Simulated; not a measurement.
**Charge state −1 of Lu_Al in AlN (P6_3mc)**

Aim: the structure, spin and electronic states of Lu_Al in AlN (P6_3mc) with charge −1. The model is a cell of 72 host atoms with 1 Al taken out and 1 Lu put in.

Main program and level: unnamed code; plane-wave PAW DFT, r2SCAN; relaxation and single points of a defect supercell at fixed charge in a uniform background.

### Step 1. The structure

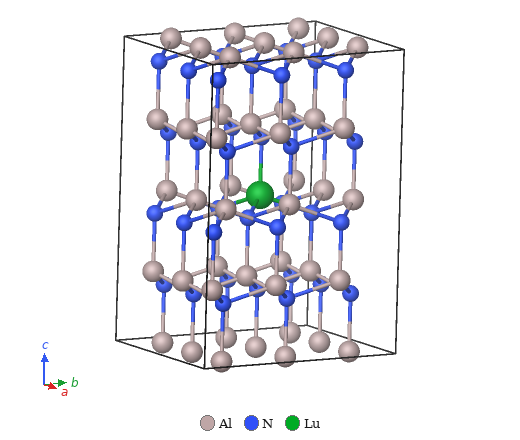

The cell as given, slightly off an axis (aluminium light grey, nitrogen blue, lutetium green). Some periodic images of atoms are drawn too.

The cell holds 72 atoms: 35 Al, 36 N and 1 Lu. Cell: a = 9.320 Å, b = 9.320 Å, c = 9.956 Å, α = 90.0°, β = 90.0°, γ = 120.0°. It derives from AlN (space group P6_3mc). Nearest the centre at fractional (0.444, 0.556, 0.500): Lu34 at 0.00 Å, N11 at 1.89 Å, N43 at 1.89 Å, N35 at 1.89 Å, N40 at 1.90 Å, Al9 at 3.07 Å, Al13 at 3.07 Å, Al41 at 3.07 Å. The cell carries charge −1.

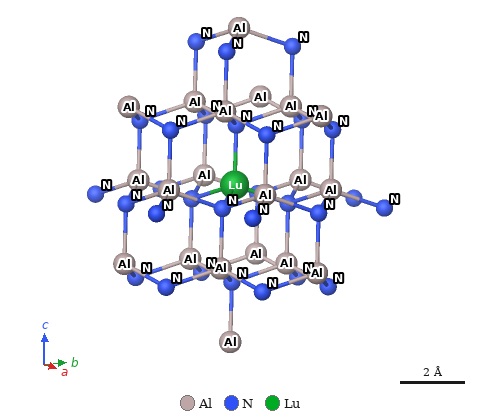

The atoms within 5 Å of the centre.

As a file:

```xyz
72
Lattice="9.3196 0.0000 0.0000 -4.6598 8.0710 0.0000 0.0000 0.0000 9.9565" Properties=species:S:1:pos:R:3 pbc="T T T"
Al    1.5533    0.8968    2.4852
Al    0.0000    1.7936    4.9743
N     1.5533    0.8968    4.3848
N     0.0000    1.7936    1.8957
Al    1.5533    0.8968    7.4634
Al    0.0000    1.7936    9.9525
N     1.5533    0.8968    9.3631
N     0.0000    1.7936    6.8739
Al    0.0000    3.5871    2.4852
Al   -1.5533    4.4839    4.9743
N     0.0000    3.5871    4.3848
N    -1.5533    4.4839    1.8957
Al    0.0000    3.5871    7.4634
Al   -1.5533    4.4839    9.9525
N     0.0000    3.5871    9.3631
N    -1.5533    4.4839    6.8739
Al   -1.5533    6.2774    2.4852
Al   -3.1065    7.1742    4.9743
N    -1.5533    6.2774    4.3848
N    -3.1065    7.1742    1.8957
Al   -1.5533    6.2774    7.4634
Al   -3.1065    7.1742    9.9525
N    -1.5533    6.2774    9.3631
N    -3.1065    7.1742    6.8739
Al    4.6598    0.8968    2.4852
Al    3.1065    1.7936    4.9743
N     4.6598    0.8968    4.3848
N     3.1065    1.7936    1.8957
Al    4.6598    0.8968    7.4634
Al    3.1065    1.7936    9.9525
N     4.6598    0.8968    9.3631
N     3.1065    1.7936    6.8739
Al    3.1065    3.5871    2.4852
Lu    1.5533    4.4839    4.9743
N     3.1065    3.5871    4.3848
N     1.5533    4.4839    1.8957
Al    3.1065    3.5871    7.4634
Al    1.5533    4.4839    9.9525
N     3.1065    3.5871    9.3631
N     1.5533    4.4839    6.8739
Al    1.5533    6.2774    2.4852
Al    0.0000    7.1742    4.9743
N     1.5533    6.2774    4.3848
N     0.0000    7.1742    1.8957
Al    1.5533    6.2774    7.4634
Al    0.0000    7.1742    9.9525
N     1.5533    6.2774    9.3631
N     0.0000    7.1742    6.8739
Al    7.7663    0.8968    2.4852
Al    6.2130    1.7936    4.9743
N     7.7663    0.8968    4.3848
N     6.2130    1.7936    1.8957
Al    7.7663    0.8968    7.4634
Al    6.2130    1.7936    9.9525
N     7.7663    0.8968    9.3631
N     6.2130    1.7936    6.8739
Al    6.2130    3.5871    2.4852
Al    4.6598    4.4839    4.9743
N     6.2130    3.5871    4.3848
N     4.6598    4.4839    1.8957
Al    6.2130    3.5871    7.4634
Al    4.6598    4.4839    9.9525
N     6.2130    3.5871    9.3631
N     4.6598    4.4839    6.8739
Al    4.6598    6.2774    2.4852
Al    3.1065    7.1742    4.9743
N     4.6598    6.2774    4.3848
N     3.1065    7.1742    1.8957
Al    4.6598    6.2774    7.4634
Al    3.1065    7.1742    9.9525
N     4.6598    6.2774    9.3631
N     3.1065    7.1742    6.8739
```

The host's dielectric constants go in as inputs: (4.49, 4.49, 4.72) for the electrons alone, (8.15, 8.15, 9.65) with the ions, computed on the host (DFPT, PBEsol, on the r2SCAN cell), and a cell off the functional's own equilibrium shifts the ionic part.

The cell's shortest repeat is 9.3 Å.

The run is spin-polarised, with the moment locked to 1 μB.

### Step 2. Relaxation, r2SCAN

Each atom starts 0.05 Å or so off its site in a random direction: a symmetric start keeps its symmetry, and would miss off-centre moves and Jahn–Teller distortions. Forces are taken at one point at (¼, ¼, ¼). The cell holds 1 electron more than the neutral one, with a uniform background that keeps it neutral on the whole. The electron count is odd, so at least one spin is unpaired; this run locks the moment at 1 μB.

File qm1_M1.relax/input.yaml:

```yaml
crystal:
  lattice:
    - [9.31956554, 9.0e-08, 0.0]
    - [-4.65978284, 8.07098046, 0.0]
    - [0.0, 0.0, 9.95647772]
  atoms:
    - { symbol: Al, position: [0.22222222, 0.11111111, 0.24960167] }
    - { symbol: Al, position: [0.11111111, 0.22222222, 0.49960167] }
    - { symbol: "N", position: [0.22222222, 0.11111111, 0.44039833] }
    - { symbol: "N", position: [0.11111111, 0.22222222, 0.19039833] }
    - { symbol: Al, position: [0.22222222, 0.11111111, 0.74960167] }
    - { symbol: Al, position: [0.11111111, 0.22222222, 0.99960167] }
    - { symbol: "N", position: [0.22222222, 0.11111111, 0.94039833] }
    - { symbol: "N", position: [0.11111111, 0.22222222, 0.69039833] }
    - { symbol: Al, position: [0.22222222, 0.44444444, 0.24960167] }
    - { symbol: Al, position: [0.11111111, 0.55555556, 0.49960167] }
    - { symbol: "N", position: [0.22222222, 0.44444444, 0.44039833] }
    - { symbol: "N", position: [0.11111111, 0.55555556, 0.19039833] }
    - { symbol: Al, position: [0.22222222, 0.44444444, 0.74960167] }
    - { symbol: Al, position: [0.11111111, 0.55555556, 0.99960167] }
    - { symbol: "N", position: [0.22222222, 0.44444444, 0.94039833] }
    - { symbol: "N", position: [0.11111111, 0.55555556, 0.69039833] }
    - { symbol: Al, position: [0.22222222, 0.77777778, 0.24960167] }
    - { symbol: Al, position: [0.11111111, 0.88888889, 0.49960167] }
    - { symbol: "N", position: [0.22222222, 0.77777778, 0.44039833] }
    - { symbol: "N", position: [0.11111111, 0.88888889, 0.19039833] }
    - { symbol: Al, position: [0.22222222, 0.77777778, 0.74960167] }
    - { symbol: Al, position: [0.11111111, 0.88888889, 0.99960167] }
    - { symbol: "N", position: [0.22222222, 0.77777778, 0.94039833] }
    - { symbol: "N", position: [0.11111111, 0.88888889, 0.69039833] }
    - { symbol: Al, position: [0.55555556, 0.11111111, 0.24960167] }
    - { symbol: Al, position: [0.44444444, 0.22222222, 0.49960167] }
    - { symbol: "N", position: [0.55555556, 0.11111111, 0.44039833] }
    - { symbol: "N", position: [0.44444444, 0.22222222, 0.19039833] }
    - { symbol: Al, position: [0.55555556, 0.11111111, 0.74960167] }
    - { symbol: Al, position: [0.44444444, 0.22222222, 0.99960167] }
    - { symbol: "N", position: [0.55555556, 0.11111111, 0.94039833] }
    - { symbol: "N", position: [0.44444444, 0.22222222, 0.69039833] }
    - { symbol: Al, position: [0.55555556, 0.44444444, 0.24960167] }
    - { symbol: Lu, position: [0.44444444, 0.55555556, 0.49960167] }
    - { symbol: "N", position: [0.55555556, 0.44444444, 0.44039833] }
    - { symbol: "N", position: [0.44444444, 0.55555556, 0.19039833] }
    - { symbol: Al, position: [0.55555556, 0.44444444, 0.74960167] }
    - { symbol: Al, position: [0.44444444, 0.55555556, 0.99960167] }
    - { symbol: "N", position: [0.55555556, 0.44444444, 0.94039833] }
    - { symbol: "N", position: [0.44444444, 0.55555556, 0.69039833] }
    - { symbol: Al, position: [0.55555556, 0.77777778, 0.24960167] }
    - { symbol: Al, position: [0.44444444, 0.88888889, 0.49960167] }
    - { symbol: "N", position: [0.55555556, 0.77777778, 0.44039833] }
    - { symbol: "N", position: [0.44444444, 0.88888889, 0.19039833] }
    - { symbol: Al, position: [0.55555556, 0.77777778, 0.74960167] }
    - { symbol: Al, position: [0.44444444, 0.88888889, 0.99960167] }
    - { symbol: "N", position: [0.55555556, 0.77777778, 0.94039833] }
    - { symbol: "N", position: [0.44444444, 0.88888889, 0.69039833] }
    - { symbol: Al, position: [0.88888889, 0.11111111, 0.24960167] }
    - { symbol: Al, position: [0.77777778, 0.22222222, 0.49960167] }
    - { symbol: "N", position: [0.88888889, 0.11111111, 0.44039833] }
    - { symbol: "N", position: [0.77777778, 0.22222222, 0.19039833] }
    - { symbol: Al, position: [0.88888889, 0.11111111, 0.74960167] }
    - { symbol: Al, position: [0.77777778, 0.22222222, 0.99960167] }
    - { symbol: "N", position: [0.88888889, 0.11111111, 0.94039833] }
    - { symbol: "N", position: [0.77777778, 0.22222222, 0.69039833] }
    - { symbol: Al, position: [0.88888889, 0.44444444, 0.24960167] }
    - { symbol: Al, position: [0.77777778, 0.55555556, 0.49960167] }
    - { symbol: "N", position: [0.88888889, 0.44444444, 0.44039833] }
    - { symbol: "N", position: [0.77777778, 0.55555556, 0.19039833] }
    - { symbol: Al, position: [0.88888889, 0.44444444, 0.74960167] }
    - { symbol: Al, position: [0.77777778, 0.55555556, 0.99960167] }
    - { symbol: "N", position: [0.88888889, 0.44444444, 0.94039833] }
    - { symbol: "N", position: [0.77777778, 0.55555556, 0.69039833] }
    - { symbol: Al, position: [0.88888889, 0.77777778, 0.24960167] }
    - { symbol: Al, position: [0.77777778, 0.88888889, 0.49960167] }
    - { symbol: "N", position: [0.88888889, 0.77777778, 0.44039833] }
    - { symbol: "N", position: [0.77777778, 0.88888889, 0.19039833] }
    - { symbol: Al, position: [0.88888889, 0.77777778, 0.74960167] }
    - { symbol: Al, position: [0.77777778, 0.88888889, 0.99960167] }
    - { symbol: "N", position: [0.88888889, 0.77777778, 0.94039833] }
    - { symbol: "N", position: [0.77777778, 0.88888889, 0.69039833] }
  host:
    repeats: [3, 3, 2]
    atoms:
      - { symbol: Al, position: [0.66666667, 0.33333333, 0.49920333] }
      - { symbol: Al, position: [0.33333333, 0.66666667, 0.99920333] }
      - { symbol: "N", position: [0.66666667, 0.33333333, 0.88079667] }
      - { symbol: "N", position: [0.33333333, 0.66666667, 0.38079667] }
total_charge: -1
basis:
  ecutwfc: 500
  xc_grid: 2
hamiltonian:
  xc: r2scan
  pseudopotentials: { kind: paw, paw: { folder: soft_1 } }
kpoints:
  mp_grid: { grid: [1, 1, 1], shift: [0.25, 0.25, 0.25] }
magnetization:
  spin_polarized: true
  initial_magnetization: 1
  spin_locking: { lock_magnetization: hard }
scf:
  occupations: { method: fixed }
  max_iter: 100
output:
  forces: true
  charged_corrections:
    epsilon: [4.49, 4.49, 4.72]
    static_epsilon: [8.15, 8.15, 9.65]
    defect_position: [0.444444, 0.555556, 0.499602]
relax:
  f_tol: 0.02
  max_steps: 80
  random_displacement: { amplitude: 0.05, seed: 2179 }
checkpoint:
  write: "../qm1_M1.relax.run"
  compress: false
  write_wavefunctions: true
  write_every: 100000
```

The run is started by

```sh
dft run input.yaml --threads 4 --pin off --max-ram 7536MiB --backend cpu --events-out ev --progress --plain --runs-dir out
```

Numbers of over 12 decimals in the logs are rounded to 6 here.

What it wrote:

```text
[... repeated set-up lines and file paths are left out, and long positions are rounded to six places ...]
Warning: This run holds its total moment fixed (magnetization.spin_locking.lock_magnetization: hard) and mixes its density by anderson or broyden (scf.mixing.algorithm, typed or taken by auto). [...]
Engine: dft, aarch64-unknown-linux-gnu
Pseudopotentials: kind: paw
Pseudopotential: Al, paw, valence charge 3, recommended cutoff 500 eV (meta_gga), soft_1/Al.paw
Pseudopotential: N, paw, valence charge 5, recommended cutoff 500 eV (meta_gga), soft_1/N.paw
Pseudopotential: Lu, paw, valence charge 25, recommended cutoff 500 eV (meta_gga), soft_1/Lu.paw
Functional definition: r2SCAN
  parameter k0 = 0.174
  parameter k1 = 0.065
  parameter a1 = 4.9479
  exchange = r2scan_x(k0 = k0, k1 = k1, a1 = a1)
  correlation = r2scan_c
Crystal: 72 atoms, lattice volume = 748.907 Å³
Basis set: ecut = 500 eV, 18913 PW (Γ), exchange–correlation on 144×144×150 points (8 copies of the dense FFT grid, shifted against one another)
Bands: 228, of which v1, the nominal top of the filled ones, is band 156 counted from 1 (155 counted from 0)
Symmetry: 1 space group operations
k-points: 1
Non-local potential: Al, projectors of the file, l = 0: 2, l = 1: 2, l = 2: 1
Non-local potential: N, projectors of the file, l = 0: 2, l = 1: 2, l = 2: 1
Non-local potential: Lu, projectors of the file, l = 0: 3, l = 1: 2, l = 2: 2, l = 3: 3
PAW form: soft (Blöchl's): semilocal exchange-correlation on the pseudo side does not see the compensation charge
PAW frozen core: Al, regenerated for the run's functional (the file was generated under x = pbe(κ = 0.804, μ = 0.219515), c = pbe(β = 0.066725))
PAW frozen core: N, regenerated for the run's functional (the file was generated under x = pbe(κ = 0.804, μ = 0.219515), c = pbe(β = 0.066725))
PAW frozen core: Lu, regenerated for the run's functional (the file was generated under x = pbe(κ = 0.804, μ = 0.219515), c = pbe(β = 0.066725))
PAW one-centre angular grid: Al, 302 points (default); XC on 160 Gauss nodes
PAW one-centre angular grid: N, 302 points (default); XC on 160 Gauss nodes
PAW one-centre angular grid: Lu, 974 points (default); XC on 160 Gauss nodes
Initial density: superposition of atomic densities (chi_scale 0.1, normalization cell, long waves kept (reshape's long-wave potential 0.52 eV rms))
Starting moments: Σ|m| = 1 μB on 72 of 72 sites
Initial wavefunctions: pseudopotential atomic-orbital guess
Functional: x = r2scan, c = r2scan; τ floored in thin density (d = 2e-4 eV/Å³)
SCF iter   1: F=—  HF=-47662.207386 eV  |F-HF|=—  |Δ(HF+E_count)|=         —  Δρ=6.90e-2 (↑6.90e-2 ↓6.71e-2)  dr2=2.14e2  dr2_τ=5.07e0  dr2_m=2.08e-1  M=1.000 μB ∫|m|=1.014 μB  β_m=1.20  ethr=3.10e-3  ⟨swp⟩=5.0  Hψ=1505  notcnv=0  defer=136
preconditioner: auto → Resta (q_TF=auto, 2.357 Å⁻¹)  ε∞=3.4  [insulator: Δε(μ)=0.025 eV  Ē_g=15.288 eV  n_scr=162 (ndim 8)  ℏωp=23.6 eV  f_vac=0.000  ε∞_Penn≈3.4]
spin=Collinear: Resta preconditioning applied to the charge; magnetization (m = ρ↑ − ρ↓) channel mixes plain (no charge-response kernel on spin).
SCF iter   2: F=—  HF=-47620.066612 eV  |F-HF|=—  |Δ(HF+E_count)|=    4.21e1  Δρ=3.74e-2 (↑3.61e-2 ↓3.74e-2)  dr2=6.70e1  dr2_τ=3.43e-1  dr2_m=2.25e-2  M=1.000 μB ∫|m|=1.090 μB  β_m=1.20  ethr=3.10e-3  ⟨swp⟩=4.0  Hψ=921  notcnv=0  defer=137  κ⁻¹=1.0e0(r=1)
SCF iter   3: F=—  HF=-47610.399523 eV  |F-HF|=—  |Δ(HF+E_count)|=    9.67e0  Δρ=1.81e-2 (↑1.81e-2 ↓1.75e-2)  dr2=5.07e0  dr2_τ=9.38e-2  dr2_m=1.11e-1  M=1.000 μB ∫|m|=1.165 μB  β_m=1.20  ethr=3.10e-3  ⟨swp⟩=4.0  Hψ=809  notcnv=0  defer=139  κ⁻¹=7.6e-2(r=2)
SCF iter   4: F=—  HF=-47611.372084 eV  |F-HF|=—  |Δ(HF+E_count)|=   9.73e-1  Δρ=1.26e-2 (↑1.25e-2 ↓1.26e-2)  dr2=2.55e0  dr2_τ=3.35e-2  dr2_m=7.26e-3  M=1.000 μB ∫|m|=1.130 μB  β_m=1.20  ethr=1.63e-3  ⟨swp⟩=2.0  Hψ=792  notcnv=0  defer=136  κ⁻¹=5.8e-3(r=3)
[...]
Magnetization: 1.0000 μB (156.0000 up, 155.0000 down)
Absolute magnetization: 1.0899 μB (∫|ρ↑−ρ↓|, with the PAW one-centre terms)
Spin contamination: 0.0030 ħ² per cell (⟨S²⟩ above its minimum at these occupations)
Per-site moments (μB) at R_I (Å): [(-1.8989804454506424e-5, 0.775726), (0.000928812, 0.762189), (0.000731062, 0.777181), [... 69 left out ...]
Free energy (F): -47616.927074 eV
Harris-Foulkes:  -47616.927074 eV  (|F-HF|=9.09e-10)
Internal energy: -47616.927074 eV  (E = F + TS)
E sigma→0 (E₀):  -47616.927074 eV
Fermi energy:    11.686001 (↑ 11.686001, ↓ 7.533949) eV
--- Per-component energies (eV) ---
  E_band       = 427.063855
  E_kinetic    = 6115.887503
  E_local      = -17213.350254  (includes V_loc(G=0)·N_el)
  E_nonlocal   = 2239.253360
  E_hartree    = 7084.551186
  E_xc         = -3655.859122
  E_vxc        = -4524.942734  (∫ρ·V_xc dr)
  E_paw        = -28736.064353  (= ΣΔE_a)
  E_vpaw       = -601.366096  (= ΣTr[D̂ρ^β])
  E_aug_tail   = 0.000302  (compensation charges beyond the density's cutoff)
  E_vtau       = 242.481214  (kinetic-family band-sum trace: ∫τ·v_τ [+ j·A + Jᵃ·Aᵃ] dr)
  E_ewald      = -13448.850684
  E_core_change = -2.495012  (= ΣΔE_core)
  E_smearing   = -0.000000  (= −TS)
  E_closure    = 0.000000  (closes the sum)
  E_deformation_potential = -17.696646  (in the stress; not in F)
  Σ components = -47616.927074   (vs F -47616.927074, Δ=0.00e0)
--- Forces (eV/Å), atoms counted from 1 ---
  atom   1  Al    -0.00044176     0.00040843     0.00205741
  atom   2  Al    -0.00061850     0.00104715     0.00229813
  [... 6 atoms left out ...]
  atom   9  Al    -0.00192807    -0.00047772     0.00445574
  [... 1 atom left out ...]
  atom  11  N     -0.00273285     0.00110605     0.00068875
  [... 1 atom left out ...]
  atom  13  Al     0.00424886     0.00187437    -0.00085849
  [... 20 atoms left out ...]
  atom  34  Lu    -0.00019407    -0.00245250    -0.00139982
  atom  35  N     -0.00327674     0.00171092    -0.00039201
  [... 1 atom left out ...]
  atom  37  Al    -0.00423803     0.00187371    -0.00062703
  [... 2 atoms left out ...]
  atom  40  N     -0.00014476    -0.00021213     0.00172578
  atom  41  Al     0.00005329     0.00239922     0.00148822
  [... 1 atom left out ...]
  atom  43  N     -0.00079252    -0.00155110     0.00340505
  [... 1 atom left out ...]
  atom  45  Al    -0.00274192    -0.00361311     0.00067684
  [... 27 atoms left out ...]
  max |Σ_I F_I| component: 9.77e-3 eV/Å
--- Charged-cell corrections in eV (Makov–Payne, q = -1.000 e, ε = [8.150, 8.150, 9.650]) ---
  F (periodic)     = -47616.927074  (uncorrected; the corrections below are reported, never added to it)
  E_corr1          = +0.262777  (monopole, q²α_M/2ε̄L, of the cell on which ε is isotropic)
  F Makov-Payne    = -47616.664296  (F + E_corr1; no measured alignment; for a localised charge, not one spread in a band: unchecked)
  no potential alignment in this run, which stands beside a crystal: run the host's input off dft write-host-input, and read the two finished runs by dft place-levels (neither reads a slab, a wire or a sheet, whose cell leaves a vacuum)
--- Band table (eV) ---
  k-point 0 ↑: bands = ["-46.6671", "-17.1205", "-17.0826", "-16.9677", [... 220 left out ...] "18.2032", "18.2841", "18.4345", "18.5242"]
  k-point 0 ↓: bands = ["-46.6010", "-17.0633", "-17.0353", "-16.7949", [... 220 left out ...] "18.2359", "18.3057", "18.4612", "18.5444"]
--- Relaxed structure (11 steps of the walk, 9 accepted, 0 SCFs on fresh bases) ---
  F+E_penalty+E_count = -47616.92707354 eV   max|allowed force component| = 5.067e-3 eV/Å
  atoms:
    - { symbol: Al, position: [0.222301, 0.110538, 0.249623] }
    - { symbol: Al, position: [0.104394, 0.217629, 0.499239] }
    [... 6 atoms left out ...]
    - { symbol: Al, position: [0.215778, 0.441009, 0.247413] }
    [... 1 atom left out ...]
    - { symbol: N, position: [0.194918, 0.430821, 0.433302] }
    [... 1 atom left out ...]
    - { symbol: Al, position: [0.219169, 0.442670, 0.755796] }
    [... 20 atoms left out ...]
    - { symbol: Lu, position: [0.452579, 0.559497, 0.496182] }
    - { symbol: N, position: [0.564438, 0.425357, 0.425677] }
    [... 1 atom left out ...]
    - { symbol: Al, position: [0.558146, 0.445426, 0.754921] }
    [... 2 atoms left out ...]
    - { symbol: N, position: [0.441833, 0.553795, 0.714307] }
    - { symbol: Al, position: [0.557554, 0.783579, 0.242425] }
    [... 1 atom left out ...]
    - { symbol: N, position: [0.564606, 0.805922, 0.425891] }
    [... 1 atom left out ...]
    - { symbol: Al, position: [0.558288, 0.778933, 0.754856] }
    [... 27 atoms left out ...]
[key lines of the parts left out:]
SCF converged after 2 iterations
```

It took 5.6 min on 4 threads of Arm Neoverse V2, shared host; peak memory 2.8 GiB.

[end of part 1 of 2]

[Logs are printed without paths, hosts, clocks, repeated set-up lines and the standing remarks that a program may print on its own settings, such as how far it seeks lower states.]

[Hosts, paths, dates, database ids (printed as entryN), source tags and the programs' standing remarks are cut or masked in the printed files.]

[A defect's name tells the site on which it was built; relaxed atoms can leave that site.]

[For some hosts the program warned that the k-mesh of the response run may be too coarse for force constants and the static dielectric constant; such warnings are not shown here.]
